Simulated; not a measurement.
The system is MgSe (model structure).

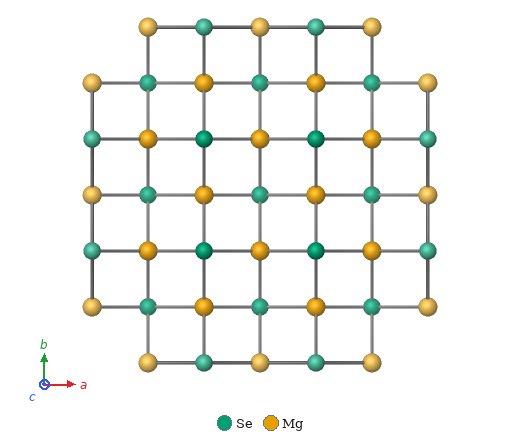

The structure (selenium teal, magnesium orange). 2×2×1 cells are drawn. Some periodic images of atoms are drawn too.

The cell holds 4 atoms: 2 Se and 2 Mg. Cell: a = 4.521 Å, b = 4.521 Å, c = 17.650 Å, α = 90.0°, β = 90.0°, γ = 90.0°. All Zn replaced by Mg in a single layer of ZnSe. Vacuum lies along c.

```xyz
4
Lattice="4.5208 0.0000 0.0000 0.0000 4.5208 0.0000 0.0000 0.0000 17.6500" Properties=species:S:1:pos:R:3
Se    0.0000    0.0000    7.4985
Se    2.2604    2.2604   10.1515
Mg    0.0000    2.2604    8.8250
Mg    2.2604    0.0000    8.8250
```

Computed with an electronic-structure code: DFT, LDA, plane-wave PAW, default files, scalar-relativistic, independent-particle optical response without local fields. Run with response mesh 10×10×1, line width 0.1 eV, cutoff 420 eV, fixed occupations, geometry relaxed. Values taken over the cell's volume include its vacuum. Excitons and phonon-assisted transitions are missing, and so are local fields; LDA gaps are as a rule too small, which pulls the onset down and the polarisability up.

**Question.** Give the Im polarisability per area against photon energy at this level of theory.

Light drives vertical transitions, so the absorption sets in only above the least direct gap, 3.43 eV, apart from the broadening. Distinct peaks of the Im polarisability per area, E ∥ x or y stand at 5.40 and 6.80 eV; the one at 5.4 eV is strongest. It passes 3 % of its top at 3.4 eV.

Table of Im polarisability per area, E ∥ x or y by photon energy; read off at these points:

```
photon energy (eV)  Im polarisability per area, E ∥ x or y (Å)
              3.00                                           0
              3.50                                        1.03
              4.00                                        1.25
              4.50                                        2.23
              5.00                                        3.84
              5.40                                        7.75
              5.50                                        6.77
              6.00                                        2.57
              6.50                                        3.69
              6.80                                        4.11
              7.00                                        3.93
              7.50                                        3.24
              8.00                                        1.58
              8.50                                       0.865
              9.00                                       0.359
              9.50                                       0.337
             10.00                                       0.337
             10.50                                       0.283
             11.00                                       0.297
             11.50                                       0.268
             12.00                                       0.247
```

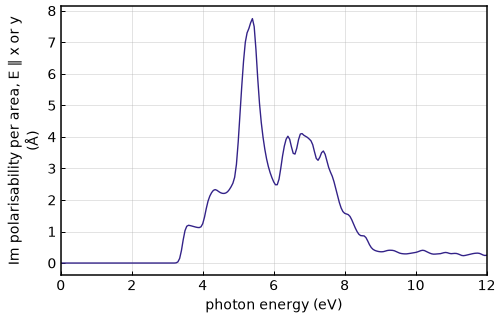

Im polarisability per area, E ∥ x or y, plotted against photon energy.

The run (SCF and optical response, LDA, MgSe, 4 atoms, k-mesh 6×6×1, cutoff 420 eV, dense mesh 10×10×1) took 21 s on 4 threads of Intel Xeon Platinum 8488C (Sapphire Rapids), shared host.

[Logs are printed without paths, hosts, clocks, repeated set-up lines and the standing remarks that a program may print on its own settings, such as how far it seeks lower states.]

[Hosts, paths, dates, database ids (printed as entryN), source tags and the programs' standing remarks are cut or masked in the printed files.]
